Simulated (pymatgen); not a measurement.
# RbMgPO₄ seen with X-rays and with neutrons

RbMgPO₄ in the orthorhombic space group Pnma; a = 8.920 Å, b = 5.517 Å and c = 9.927 Å (computed by DFT). Both patterns were computed from this one structure by kinematic theory, for Cr Kα radiation (2.2910 Å) and neutrons of 1.225 Å (nuclear scattering alone). The axis d doesn’t depend on the wavelength, so lines of the same planes stand at the same place.

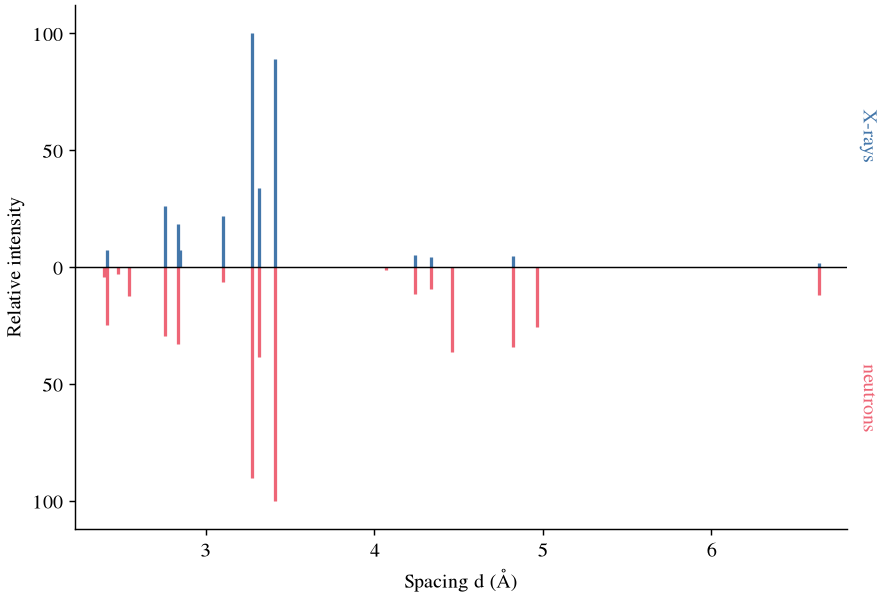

In the range that both cover, (211) (d = 3.274 Å) is the strongest line with X-rays and (112) (d = 3.410 Å) with neutrons. (011) goes from 5 % with X-rays to 34 % with neutrons. X-rays scatter from electrons, so Rb with 37 of them outweighs O with 8, and the atoms' scattering falls off towards small d. Neutrons scatter from nuclei, without such a fall-off, and with scattering lengths that have nothing to do with the number of electrons: 7.1 fm for Rb, 5.1 fm for P, 5.4 fm for Mg and 5.8 fm for O. The X-ray pattern was computed with B factors of 1.1 to 1.8 Å², the neutron pattern with B factors of 1.1 to 1.2 Å². Both patterns are scaled to their strongest line in the range shown; lines under about 1 % are missing. The run says nothing on whether this crystal structure is the stable one.

What the underlying runs cost (pymatgen, RbMgPO4), all on 1 thread of Arm Neoverse N1, shared host:

| run | wall time |
| --- | --- |
| X-ray powder pattern | 2.2 s |
| neutron powder pattern | 2.2 s |
